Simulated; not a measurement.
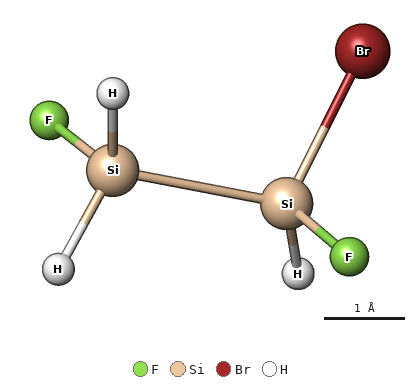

*The starting structure (ball-and-stick view, seen at a tilt).*

**Molecular dynamics of Si2H3BrF2 (part 1 of 2)**

- system: Si2H3BrF2, SMILES F[SiH2][SiH](F)Br
- method: RKS BLYP/6-31G*

The geometry comes from this level: PBE0-D4/def2-TZVP. Figures and captions count atoms from 1; the log counts them from 0 in places.

**Log**
```
Functional definition: BLYP
  name "BLYP"
  cite "Becke, Phys. Rev. A 38, 3098 (1988) doi:10.1103/PhysRevA.38.3098"
  cite "Lee, Yang & Parr, Phys. Rev. B 37, 785 (1988) doi:10.1103/PhysRevB.37.785"
  parameter beta = 0.0042
  parameter a = 0.04918
  parameter b = 0.132
  parameter c = 0.2533
  parameter d = 0.349
  exchange = b88_x(beta = beta)
  correlation = lyp_c(a = a, b = b, c = c, d = d)
1150 factors; their error is unknown
mean field evaluation 1: about -91275.9120 eV, gradient 4.4e1 eV
mean field evaluation 2: about -91266.4459 eV, gradient 9.2e1 eV
mean field evaluation 4: about -91278.8932 eV, gradient 2.5e0 eV
mean field evaluation 8: about -91278.8208 eV, gradient 1.3e-1 eV
mean field evaluation 16: about -91278.8208 eV, gradient 1.6e-5 eV
mean field -91278.82079269 eV, -3354.4347931243 hartree, gradient 1.6e-5 eV, S^2 0.000000; 0 other end points of the search recorded, 0 dependent functions left out
the calculation of the forces begins
reference -91278.82114120 eV, -3354.4348059318 hartree; 42, 42 occupied and 67, 67 virtual orbitals, 1150 factors
md step     0: t =     0.00 fs  T =   612.5 K  F+E_penalty+E_count = -91278.82079269 eV  E_kin = 0.633374 eV  (27 SCF iters)
these checks for a lower state are left out or cut short: starts, cluster_reference, orbital_swaps, neighbouring_geometries, increment
1150 factors; their error is unknown
mean field -91278.81205434 eV, -3354.4344719962 hartree, gradient 2.2e-5 eV, S^2 0.000000; 0 other end points of the search recorded, 0 dependent functions left out
the calculation of the forces begins
reference -91278.81240302 eV, -3354.4344848096 hartree; 42, 42 occupied and 67, 67 virtual orbitals, 1150 factors
md step     1: t =     0.50 fs  T =   598.3 K  F+E_penalty+E_count = -91278.81205434 eV  E_kin = 0.618692 eV  (29 SCF iters)
[... from here on the SCF iterations and repeated set-up lines of each step are left out, up to the last step ...]
md step     2: t =     1.00 fs  T =   615.1 K  F+E_penalty+E_count = -91278.79674417 eV  E_kin = 0.636047 eV  (29 SCF iters)
md step     3: t =     1.50 fs  T =   579.5 K  F+E_penalty+E_count = -91278.77801374 eV  E_kin = 0.599280 eV  (28 SCF iters)
md step     4: t =     2.00 fs  T =   567.4 K  F+E_penalty+E_count = -91278.75711088 eV  E_kin = 0.586714 eV  (29 SCF iters)
md step     5: t =     2.50 fs  T =   532.4 K  F+E_penalty+E_count = -91278.73496686 eV  E_kin = 0.550517 eV  (29 SCF iters)
md step     6: t =     3.00 fs  T =   504.0 K  F+E_penalty+E_count = -91278.71373764 eV  E_kin = 0.521201 eV  (29 SCF iters)
md step     7: t =     3.50 fs  T =   483.9 K  F+E_penalty+E_count = -91278.69463821 eV  E_kin = 0.500423 eV  (29 SCF iters)
md step     8: t =     4.00 fs  T =   504.0 K  F+E_penalty+E_count = -91278.67851724 eV  E_kin = 0.521196 eV  (29 SCF iters)
md step     9: t =     4.50 fs  T =   465.0 K  F+E_penalty+E_count = -91278.66677755 eV  E_kin = 0.480898 eV  (29 SCF iters)
md step    10: t =     5.00 fs  T =   471.5 K  F+E_penalty+E_count = -91278.65938995 eV  E_kin = 0.487585 eV  (29 SCF iters)
md step    11: t =     5.50 fs  T =   477.5 K  F+E_penalty+E_count = -91278.65455720 eV  E_kin = 0.493738 eV  (29 SCF iters)
md step    12: t =     6.00 fs  T =   465.4 K  F+E_penalty+E_count = -91278.65087637 eV  E_kin = 0.481218 eV  (29 SCF iters)
md step    13: t =     6.50 fs  T =   476.1 K  F+E_penalty+E_count = -91278.64818838 eV  E_kin = 0.492360 eV  (29 SCF iters)
md step    14: t =     7.00 fs  T =   464.9 K  F+E_penalty+E_count = -91278.64574897 eV  E_kin = 0.480704 eV  (29 SCF iters)
md step    15: t =     7.50 fs  T =   466.2 K  F+E_penalty+E_count = -91278.64221809 eV  E_kin = 0.482070 eV  (29 SCF iters)
md step    16: t =     8.00 fs  T =   456.1 K  F+E_penalty+E_count = -91278.63618408 eV  E_kin = 0.471628 eV  (29 SCF iters)
md step    17: t =     8.50 fs  T =   459.3 K  F+E_penalty+E_count = -91278.62921945 eV  E_kin = 0.474921 eV  (29 SCF iters)
md step    18: t =     9.00 fs  T =   450.2 K  F+E_penalty+E_count = -91278.62287891 eV  E_kin = 0.465520 eV  (28 SCF iters)
md step    19: t =     9.50 fs  T =   454.2 K  F+E_penalty+E_count = -91278.61767880 eV  E_kin = 0.469662 eV  (30 SCF iters)
md step    20: t =    10.00 fs  T =   463.9 K  F+E_penalty+E_count = -91278.61426676 eV  E_kin = 0.479667 eV  (30 SCF iters)
md step    21: t =    10.50 fs  T =   529.6 K  F+E_penalty+E_count = -91278.61185319 eV  E_kin = 0.547700 eV  (30 SCF iters)
md step    22: t =    11.00 fs  T =   524.8 K  F+E_penalty+E_count = -91278.60964617 eV  E_kin = 0.542645 eV  (30 SCF iters)
md step    23: t =    11.50 fs  T =   515.3 K  F+E_penalty+E_count = -91278.60862868 eV  E_kin = 0.532825 eV  (30 SCF iters)
md step    24: t =    12.00 fs  T =   517.6 K  F+E_penalty+E_count = -91278.60821224 eV  E_kin = 0.535282 eV  (30 SCF iters)
md step    25: t =    12.50 fs  T =   565.5 K  F+E_penalty+E_count = -91278.60887905 eV  E_kin = 0.584741 eV  (30 SCF iters)
md step    26: t =    13.00 fs  T =   590.4 K  F+E_penalty+E_count = -91278.61103632 eV  E_kin = 0.610479 eV  (30 SCF iters)
md step    27: t =    13.50 fs  T =   608.7 K  F+E_penalty+E_count = -91278.61604124 eV  E_kin = 0.629455 eV  (29 SCF iters)
md step    28: t =    14.00 fs  T =   596.4 K  F+E_penalty+E_count = -91278.62351834 eV  E_kin = 0.616696 eV  (30 SCF iters)
md step    29: t =    14.50 fs  T =   618.3 K  F+E_penalty+E_count = -91278.62840924 eV  E_kin = 0.639392 eV  (29 SCF iters)
these checks for a lower state are left out or cut short: starts, cluster_reference, orbital_swaps, neighbouring_geometries, increment
1150 factors; their error is unknown
mean field -91278.62935517 eV, -3354.4277579252 hartree, gradient 2.1e-5 eV, S^2 0.000000; 0 other end points of the search recorded, 0 dependent functions left out
the calculation of the forces begins
reference -91278.62970434 eV, -3354.4277707573 hartree; 42, 42 occupied and 67, 67 virtual orbitals, 1150 factors
1150 factors; their error is unknown
mean field evaluation 256: about -91278.6294 eV, gradient 7.7e-3 eV
mean field -91278.62935517 eV, -3354.4277579252 hartree, gradient 2.0e-5 eV, S^2 0.000000; 1 other end points of the search recorded, 0 dependent functions left out
the calculation of the forces begins
reference -91278.62970434 eV, -3354.4277707573 hartree; 42, 42 occupied and 67, 67 virtual orbitals, 1150 factors
md step    30: t =    15.00 fs  T =   639.2 K  F+E_penalty+E_count = -91278.62935517 eV  E_kin = 0.660956 eV  (28 SCF iters)
```

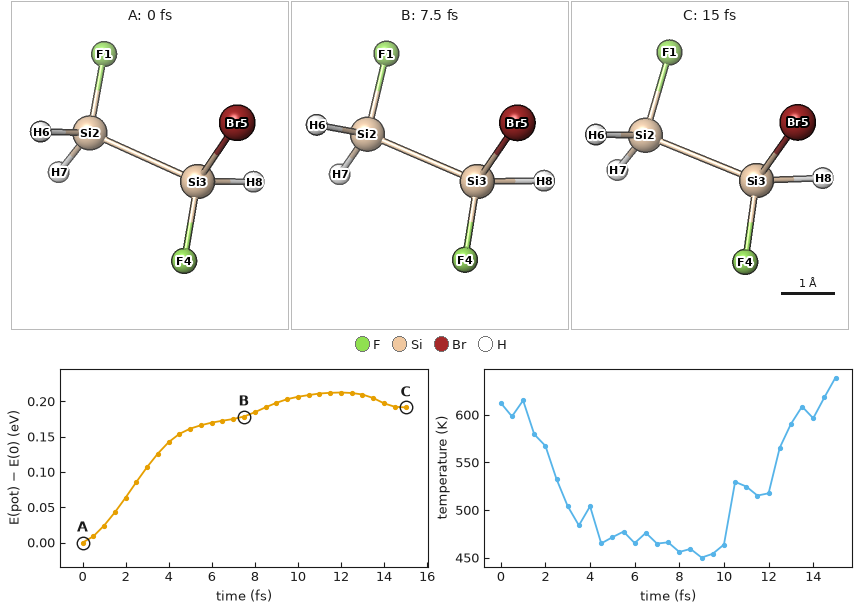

*Frames of the molecular dynamics (ball-and-stick, seen at a tilt) above the curves, on which the letters mark them.*

The trajectory kept here has 31 frames over 15 fs. The temperature starts at 612 K, ranges from 450 to 639 K and averages 528 K over the second half. The potential energy ends 0.191 eV above its first value. After an unweighted best fit of the last frame on the first, the root-mean-square displacement is 0.13 Å.

```
Total energy: -91278.62970434 eV, -3354.4277707573 hartree
Atom 0 at    -0.285667     2.150086     0.361686 Å, force     0.427774    -0.666506     0.670796 eV/Å
Atom 1 at     0.462392     0.769985     0.940414 Å, force    -1.495807     0.708869    -1.117541 eV/Å
Atom 2 at    -0.460496    -0.810020    -0.606521 Å, force     0.831179    -0.967758     0.071624 eV/Å
Atom 3 at     0.268042    -2.273875    -0.355781 Å, force    -0.285572     0.423749     0.213068 eV/Å
Atom 4 at     0.022847    -0.264998    -2.708659 Å, force     0.423763     0.458428    -0.684113 eV/Å
Atom 5 at     1.896324     0.924419     0.727599 Å, force     0.691989    -0.063778     0.024052 eV/Å
Atom 6 at     0.107418     0.488515     2.355401 Å, force    -0.017696     0.053931     0.182651 eV/Å
Atom 7 at    -1.886171    -1.059366    -0.868146 Å, force    -0.575631     0.053066     0.639463 eV/Å
Dipole moment:     0.006307     0.040791     0.537203 e Å
```

**Trajectory as extended XYZ (Å, eV, eV/Å), 25 of the 31 frames kept, from step=0 to step=30**
```
8
Properties=species:S:1:pos:R:3:forces:R:3 step=0 time_fs=0.0 energy=-91278.82079 temperature=612.5
F    -0.3996    2.1582    0.5104   -0.5600   0.9450  -0.2107
Si    0.3975    0.8021    0.8173    0.2991  -0.6383   0.1217
Si   -0.4226   -0.8593   -0.6290   -0.3732   0.7027   0.3578
F     0.3366   -2.2262   -0.2973    0.5519  -1.0606   0.2930
Br    0.0434   -0.2780   -2.7101    0.1064   0.2118  -0.7945
H     1.8420    1.0280    0.5683    0.2618  -0.0273  -0.0194
H     0.1725    0.4429    2.2405   -0.0021  -0.1183   0.2470
H    -1.8775   -1.1248   -0.5557   -0.2839  -0.0151   0.0051
8
Properties=species:S:1:pos:R:3:forces:R:3 step=1 time_fs=0.5 energy=-91278.81205 temperature=598.3
F    -0.3947    2.1575    0.5053   -0.5814   0.9343  -0.1824
Si    0.3999    0.8016    0.8209    0.0235  -0.7145   0.3220
Si   -0.4226   -0.8588   -0.6291   -0.4210   0.7809   0.3310
F     0.3331   -2.2247   -0.3003    0.6145  -1.1646   0.3255
Br    0.0425   -0.2782   -2.7095    0.1275   0.2309  -0.8193
H     1.8298    1.0386    0.5677    0.4845  -0.0284  -0.0299
H     0.1663    0.4324    2.2548    0.0465  -0.0387   0.0141
H    -1.8769   -1.1291   -0.5738   -0.2942   0.0001   0.0389
8
Properties=species:S:1:pos:R:3:forces:R:3 step=2 time_fs=1.0 energy=-91278.79674 temperature=615.1
F    -0.3897    2.1566    0.5000   -0.6045   0.9284  -0.1546
Si    0.4023    0.8012    0.8247   -0.2188  -0.7924   0.4965
Si   -0.4226   -0.8583   -0.6293   -0.4872   0.8528   0.3048
F     0.3299   -2.2232   -0.3035    0.6756  -1.2661   0.3578
Br    0.0416   -0.2783   -2.7090    0.1489   0.2504  -0.8431
H     1.8197    1.0484    0.5674    0.6793  -0.0294  -0.0389
H     0.1612    0.4223    2.2690    0.0906   0.0370  -0.1955
H    -1.8772   -1.1339   -0.5923   -0.2839   0.0193   0.0731
8
Properties=species:S:1:pos:R:3:forces:R:3 step=4 time_fs=2.0 energy=-91278.75711 temperature=567.4
F    -0.3803    2.1545    0.4897   -0.6347   0.8961  -0.0993
Si    0.4073    0.8000    0.8325   -0.5406  -0.8989   0.7899
Si   -0.4223   -0.8572   -0.6295   -0.7032   0.9673   0.2404
F     0.3238   -2.2207   -0.3098    0.7789  -1.4507   0.4184
Br    0.0398   -0.2785   -2.7082    0.1947   0.2890  -0.8870
H     1.8095    1.0677    0.5701    0.8970  -0.0508  -0.0367
H     0.1519    0.4027    2.2979    0.1712   0.1790  -0.5760
H    -1.8831   -1.1408   -0.6319   -0.1632   0.0689   0.1504
8
Properties=species:S:1:pos:R:3:forces:R:3 step=5 time_fs=2.5 energy=-91278.73497 temperature=532.4
F    -0.3758    2.1537    0.4845   -0.6369   0.8634  -0.0710
Si    0.4097    0.7990    0.8362   -0.6463  -0.9159   0.8968
Si   -0.4223   -0.8566   -0.6295   -0.8366   1.0084   0.1951
F     0.3212   -2.2197   -0.3132    0.8199  -1.5305   0.4463
Br    0.0390   -0.2784   -2.7079    0.2178   0.3072  -0.9036
H     1.8077    1.0760    0.5718    0.9449  -0.0683  -0.0282
H     0.1474    0.3940    2.3109    0.2062   0.2394  -0.7304
H    -1.8880   -1.1433   -0.6530   -0.0690   0.0963   0.1950
8
Properties=species:S:1:pos:R:3:forces:R:3 step=6 time_fs=3.0 energy=-91278.71374 temperature=504.0
F    -0.3713    2.1529    0.4794   -0.6321   0.8221  -0.0427
Si    0.4122    0.7978    0.8399   -0.7106  -0.9046   0.9584
Si   -0.4226   -0.8561   -0.6294   -0.9622   1.0454   0.1490
F     0.3188   -2.2187   -0.3164    0.8565  -1.6040   0.4718
Br    0.0381   -0.2783   -2.7078    0.2387   0.3240  -0.9168
H     1.8081    1.0839    0.5736    0.9478  -0.0934  -0.0123
H     0.1425    0.3868    2.3217    0.2372   0.2874  -0.8474
H    -1.8932   -1.1460   -0.6731    0.0247   0.1230   0.2400
8
Properties=species:S:1:pos:R:3:forces:R:3 step=8 time_fs=4.0 energy=-91278.67852 temperature=504.0
F    -0.3628    2.1516    0.4704   -0.6027   0.7138   0.0175
Si    0.4174    0.7950    0.8485   -0.7436  -0.7960   0.9312
Si   -0.4242   -0.8553   -0.6289   -1.2053   1.0994   0.0486
F     0.3146   -2.2167   -0.3221    0.9186  -1.7314   0.5170
Br    0.0363   -0.2779   -2.7075    0.2776   0.3553  -0.9318
H     1.8140    1.0984    0.5766    0.8582  -0.1611   0.0316
H     0.1360    0.3780    2.3360    0.2756   0.3395  -0.9510
H    -1.9047   -1.1534   -0.7135    0.2214   0.1805   0.3369
8
Properties=species:S:1:pos:R:3:forces:R:3 step=9 time_fs=4.5 energy=-91278.66678 temperature=465.0
F    -0.3586    2.1505    0.4662   -0.5908   0.6723   0.0436
Si    0.4200    0.7937    0.8530   -0.6821  -0.7250   0.8587
Si   -0.4252   -0.8544   -0.6283   -1.2745   1.0973  -0.0021
F     0.3123   -2.2162   -0.3248    0.9359  -1.7648   0.5340
Br    0.0354   -0.2778   -2.7073    0.2964   0.3714  -0.9362
H     1.8203    1.1046    0.5779    0.7512  -0.2049   0.0622
H     0.1344    0.3759    2.3392    0.2830   0.3483  -0.9470
H    -1.9081   -1.1575   -0.7336    0.2809   0.2055   0.3869
8
Properties=species:S:1:pos:R:3:forces:R:3 step=10 time_fs=5.0 energy=-91278.65939 temperature=471.5
F    -0.3544    2.1495    0.4621   -0.5792   0.6320   0.0669
Si    0.4225    0.7925    0.8574   -0.5879  -0.6342   0.7464
Si   -0.4266   -0.8534   -0.6276   -1.3032   1.0908  -0.0470
F     0.3098   -2.2161   -0.3275    0.9458  -1.7858   0.5472
Br    0.0345   -0.2775   -2.7072    0.3122   0.3857  -0.9373
H     1.8281    1.1116    0.5796    0.6177  -0.2556   0.0973
H     0.1326    0.3760    2.3395    0.2848   0.3430  -0.9049
H    -1.9099   -1.1605   -0.7513    0.3098   0.2242   0.4314
```

Cost: the run behind this (8 atoms in its input) needed 13 s of wall time on 4 threads of AMD EPYC 9R45. Launch command: `dft run in.yaml --threads 4 --pin off --events-out ev --progress --plain --max-ram 10444MiB`. The host was shared, and the program was a development build.
